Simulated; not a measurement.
# TiO₂: p-type power factor against doping

Anatase (TiO₂) in the tetragonal space group I4₁/amd; a = 3.784 Å and c = 9.515 Å, at 300 K. The bands were computed in the unnamed code with PBE on 16 × 16 × 16 k-points. The curves assume rigid bands and one relaxation time τ for all carriers. The run uses the measured cell.

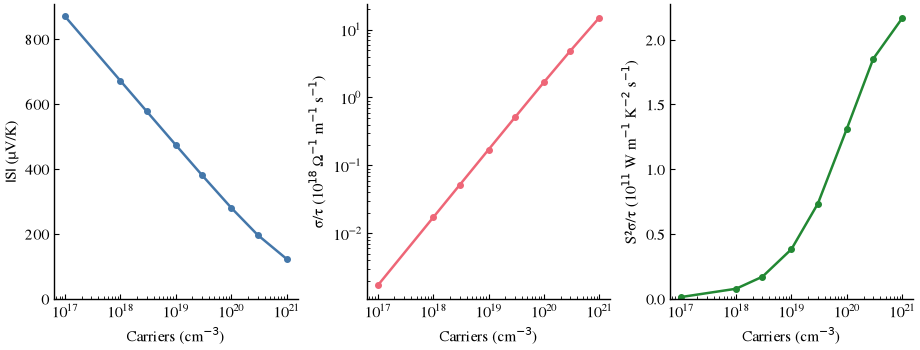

More holes conduct better but lower |S|; S²σ weighs the two. Here S²σ/τ still rises at 10²¹ cm⁻³, the heaviest doping shown, where |S| is 123 µV/K. To turn this into a power factor one needs τ, which these bands don't give: with τ = 10 fs it would be 22 µW cm⁻¹ K⁻². Dopants may not dissolve in such amounts.

Wall times in the study that this comes from, which may hold more runs than are used here (TiO2, 6 atoms), all on 4 threads of Arm Neoverse V2, shared host:

| program | run | level | k-mesh | cutoff | dense mesh | runs | wall time |
| --- | --- | --- | --- | --- | --- | --- | --- |
| unnamed code | SCF | PBE, spin-orbit | 10×10×10 | 420 eV | – | 1 | 34 s |
| unnamed code | SCF, dense-mesh levels and bands, from a saved state | PBE, spin-orbit | 10×10×10 | 420 eV | 16×16×16 | 1 | 2.9 min |
| unnamed code | SCF and states at listed k-points, from a saved state | PBE, spin-orbit | 10×10×10 | 420 eV | – | 2 | 29 to 87 s each |
| BoltzTraP2 | BoltzTraP2 interpolation and integration | PBE, spin-orbit | – | – | 16×16×16 | 1 | 5.6 s |
| unnamed code | SCF | PBE | 10×10×10 | 420 eV | – | 1 | 3.6 s |
| unnamed code | SCF, dense-mesh levels and bands, from a saved state | PBE | 10×10×10 | 420 eV | 16×16×16 | 1 | 9.9 s |
| unnamed code | SCF and states at listed k-points, from a saved state | PBE | 10×10×10 | 420 eV | – | 2 | 2.7 to 5.7 s each |
